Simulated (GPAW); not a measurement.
# CdMoO4 (I4_1/a): G0W0 with GPAW, start to end, part 2 of 2

Aim: the G0W0 gap of CdMoO4 (I4_1/a) on LDA, step by step.

GPAW 26.7.0; LDA and many-body steps on it, plane waves. Known limits of the many-body steps: not at the basis limit; d shell near the gap, gap tends to lie low; no spin-orbit coupling.

So far. Step 3 (Bands along the symmetry lines): The gap is 2.341 eV, −0.014 eV from the run before at this level. Step 4 (Empty states on the mesh, 4×4×4 mesh, 693 bands): On this mesh the gap is 2.396 eV. The earlier step found 2.355 eV, so this mesh misses an edge.

## (5) Screening and self-energy, 4×4×4 mesh, 112 bands, screening to 48 eV

G0W0 replaces the xc potential by the self-energy, built once from these orbitals. Only a window of levels is corrected, while the sums run over the empty bands that the input names.

This step: G0W0 on LDA, plane waves, PAW.

File run.py:

```python
import json
import numpy as np
from gpaw.mpi import world
from gpaw.response.g0w0 import G0W0

gw = G0W0('full.gpw',
    filename='gw',
    kpts=[0, 10],
    bands=(48, 52),
    ecut=48,
    nbands=112,
    integrate_gamma='WS',
    ppa=True)
gw.calculate()
res = {mode: {k: v for k, v in r.items() if k != 'sigma_eskwn'}
       for mode, r in gw.all_results.items()}

if world.rank == 0:
    with open('result.json', 'w') as f:
        json.dump(res, f, default=lambda x: x.tolist())
```

The run is started by

```console
mpirun -n 8 gpaw python run.py
```

Numbers of over 12 decimals in the logs are rounded to 6 here.

The log of the run:

```text
Using integrator: PointIntegrator
FrequencyGridDescriptor(from 0.000+0.000j to 0.000+27.211j eV, 2 points)
Nonperiodic BCs:  [False False False]
Using integrator: PointIntegrator
FrequencyGridDescriptor(from 0.000+0.000j to 0.000+27.211j eV, 2 points)
Nonperiodic BCs:  [False False False]
  ___  _ _ _
 |   || | | |
 | | || | | |
 |__ ||_____|
 |___|

BZ k-points: Symmetries present (total): 4

  [... matrices ...]
64 k-points: 4 x 4 x 4 Monkhorst-Pack grid + [1/8,1/8,1/8]
14 k-points in the irreducible part of the Brillouin zone
       k-points in crystal coordinates                weights
   0:     0.00000000    0.00000000    0.00000000          1/64
   1:     0.25000000   -0.25000000    0.00000000          4/64
   2:     0.25000000   -0.25000000    0.25000000          4/64
   3:     0.25000000    0.00000000    0.00000000          8/64
   4:     0.25000000    0.25000000   -0.25000000          2/64
   5:     0.25000000    0.25000000    0.25000000          2/64
   6:     0.50000000    0.00000000    0.25000000          8/64
   7:     0.50000000    0.00000000    0.50000000          4/64
   8:     0.50000000    0.25000000    0.00000000          8/64
   9:     0.50000000    0.25000000    0.25000000          8/64
          ...
  13:     0.50000000    0.50000000    0.50000000          1/64

Distributing spins, k-points and bands (1 x 2 x 4) over 8 processes
Number of blocks: 1

Quasi particle states:
k-points (IBZ indices): [0, 10]
Band range: (48, 52)
  [... matrices ...]
Computational parameters:
Plane wave cut-off: 48 eV
Number of bands: 112
Coulomb cutoff: None
Broadening: 0.1 eV

fxc modes: GW
Kernel: RPA
Using Godby-Needs plasmon-pole approximation:
  Fitting energy: i*E0, E0 = 1.000 Hartree
Summing all q:

Calculating screened Coulomb potential
No Coulomb truncation
FrequencyGridDescriptor(from 0.000+0.000j to 0.000+27.211j eV, 2 points)
Removing empty qpoint cache files...

Calculating chi0 body with:
    Ground state adapter containing:
    Number of spins: 1
    Number of kpoints: 64
    Number of irreducible kpoints: 14
    Number of completely occupied states: 50
    Number of partially occupied states: 50
    Occupied states memory: 48.828125 M / cpu

    Linear response parametrization:
    q_c: [0.0, 0.0, 0.0]
    Number of frequency points: 2
    Planewave cutoff: 48.0
    Number of bands: 112
    Number of planewaves: 107
    Broadening (eta): 1e-06
    comm.size: 8
    kncomm.size: 8
    blockcomm.size: 1

    Memory estimate of potentially large arrays:
        chi0_wGG: 0.349396 M / cpu
Integrating chi0 body.

Symmetries of q_c:
    Direct symmetries (Uq -> q): 4
    Indirect symmetries (TUq -> q): 4
In total 8 allowed symmetries.

  [... matrices ...]
14 groups of equivalent kpoints. 78.125% reduction.

Integral kind: response function
Integrating chi0 head and wings.

Symmetries of q_c:
    Direct symmetries (Uq -> q): 4
    Indirect symmetries (TUq -> q): 4
In total 8 allowed symmetries.

  [... matrices ...]
14 groups of equivalent kpoints. 78.125% reduction.

Integral kind: response function wings

Calculating chi0 body with:
    Ground state adapter containing:
    Number of spins: 1
    Number of kpoints: 64
    Number of irreducible kpoints: 14
    Number of completely occupied states: 50
    Number of partially occupied states: 50
    Occupied states memory: 48.828125 M / cpu

    Linear response parametrization:
[... the further q-points ...]

Results:
f:      Occupation numbers
eps:     KS-eigenvalues [eV]
vxc:     KS vxc [eV]
exx:     Exact exchange [eV]
sigma:   Self-energies [eV]
dsigma:  Self-energy derivatives
Z:       Renormalization factors
qp:      QP-energies [eV]

k-point 0 (0): (0.000, 0.000, 0.000)                GW
band       f     eps     vxc     exx   sigma  dsigma       Z      qp
                                                                   GW
  48   1.000   4.130 -21.380 -26.139   4.925  -0.300   0.769   4.257
  49   1.000   4.130 -21.380 -26.139   4.925  -0.300   0.769   4.257
  50   0.000   6.532 -19.813 -14.164  -2.833  -0.220   0.820   8.840
  51   0.000   8.106 -22.090 -16.164  -2.828  -0.243   0.804  10.598

k-point 1 (10): (0.500, 0.250, 0.500)                GW
band       f     eps     vxc     exx   sigma  dsigma       Z      qp
                                                                   GW
  48   1.000   3.979 -21.405 -26.171   4.902  -0.300   0.769   4.083
  49   1.000   4.136 -21.654 -26.318   4.855  -0.298   0.770   4.283
  50   0.000   7.113 -20.101 -14.394  -2.864  -0.224   0.817   9.436
  51   0.000   7.474 -20.029 -14.317  -2.908  -0.224   0.817   9.766
```

Wall time 6.7 min (8 MPI ranks of Arm Neoverse V1, shared host); peak memory 7.5 GiB; 49 min of CPU time.

Numbers from this step:

| Item | Value |
| --- | --- |
| G0W0 gap on the points computed | 4.557 eV |
| least direct G0W0 gap on the computed points | 4.583 eV |
| Z at the valence top | 0.7703 |
| Z at the conduction bottom | 0.8198 |
| starting gap on the mesh | 2.396 eV |
| k of the valence top | 0.5, 0.25, 0.5 |
| k of the conduction bottom | 0, 0, 0 |

The gap on the mesh goes from 2.40 eV to 4.56 eV, a correction of +2.16 eV. The start differs from the 2.36 eV found before because the two sample other k points.

Limits: finite bands, cutoff and mesh; d shell near the gap, gap tends to lie low; no spin-orbit coupling. v1 is the top filled band, c1 the lowest empty one. The levels before and after the correction (eV, zero at the valence-band top of each column):

```
           conduction bottom  valence top
Kohn-Sham               2.40         0.00
     G0W0               4.56         0.00
```

```csv
,level,energy (eV)
Kohn-Sham,Γ v2-v1,-0.006
Kohn-Sham,Γ c1,2.396
Kohn-Sham,Γ c2,3.970
Kohn-Sham,(0.5 0.25 0.5) v2,-0.156
Kohn-Sham,(0.5 0.25 0.5) v1,0.000
Kohn-Sham,(0.5 0.25 0.5) c1,2.978
Kohn-Sham,(0.5 0.25 0.5) c2,3.339
G0W0,Γ v2-v1,-0.025
G0W0,Γ c1,4.557
G0W0,Γ c2,6.316
G0W0,(0.5 0.25 0.5) v2,-0.199
G0W0,(0.5 0.25 0.5) v1,0.000
G0W0,(0.5 0.25 0.5) c1,5.153
G0W0,(0.5 0.25 0.5) c2,5.483
```

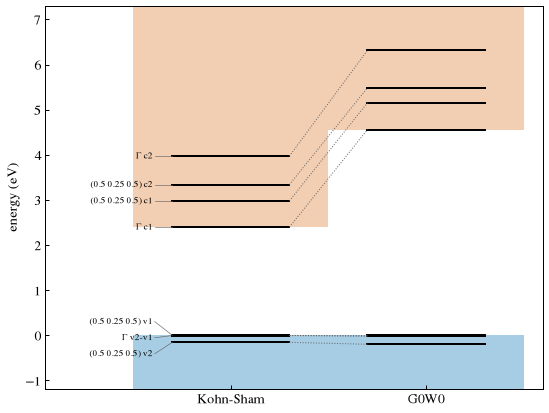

Levels before and after the correction. Shaded: valence and conduction bands.

## (6) Where the time went

Times are wall times on 8 MPI ranks of Arm Neoverse V1, shared host, good to a factor of about two.

```csv
step,time,share,memory (GiB)
ground state,100 s,9 %,2.1
bands along the symmetry lines,2.8 min,16 %,3.1
empty states on the mesh,6.4 min,36 %,17
screening and self-energy,6.7 min,38 %,7.5
```

## (7) Results

```
LDA gap                              : 2.34 eV, indirect
G0W0 gap on the mesh                 : 4.56 eV
G0W0 gap over the zone (rigid shift) : 4.50 eV
GW settings                          : 4×4×4 mesh, 112 bands, screening to 48 eV, Godby-Needs plasmon pole
known limits                         : not at the basis limit; d shell near the gap, gap tends to lie low; no spin-orbit coupling
```

G0W0 moves the gap on the mesh from 2.40 eV to 4.56 eV (+2.16 eV), with Z of 0.77 and 0.82 at the edges. The mesh misses the band edges by 0.05 eV in all; a rigid shift gives 4.50 eV for the zone. Only 2 of the mesh's irreducible points were corrected, so a valley elsewhere could overtake. Bands and cutoff are finite, so the gap is not at the basis limit. The miss can reach some tenths of an eV and take either sign; the mesh is an error of its own. These stock PAW sets were not made for GW. In the G0W0 run levels were corrected at 2 k points alone, so a gap called «on the mesh» is the least over those, and an edge elsewhere would be missed. A denser mesh or path gives a starting gap of 2.34 eV: the GW mesh misses a band edge, so its gaps are not the fundamental one. A d shell, filled or nearly so, lies near the gap. One-shot GW converges very slowly in bands there, not always from below, and on a semilocal start the gap tends to come out low; starts rich in exact exchange can overshoot instead. The many-body steps are scalar-relativistic: spin-orbit coupling is not in them.

[Paths, hosts, dates, memory and timing lines, banners, echoed tables and standing remarks are left out of the program output.]

[Logs are printed without paths, hosts, clocks, repeated set-up lines and the standing remarks that a program may print on its own settings, such as how far it seeks lower states.]

[Runs of the session that timed out or met a known fault of the program may be left out.]

[Hosts, paths, dates, database ids (printed as entryN), source tags and the programs' standing remarks are cut or masked in the printed files.]
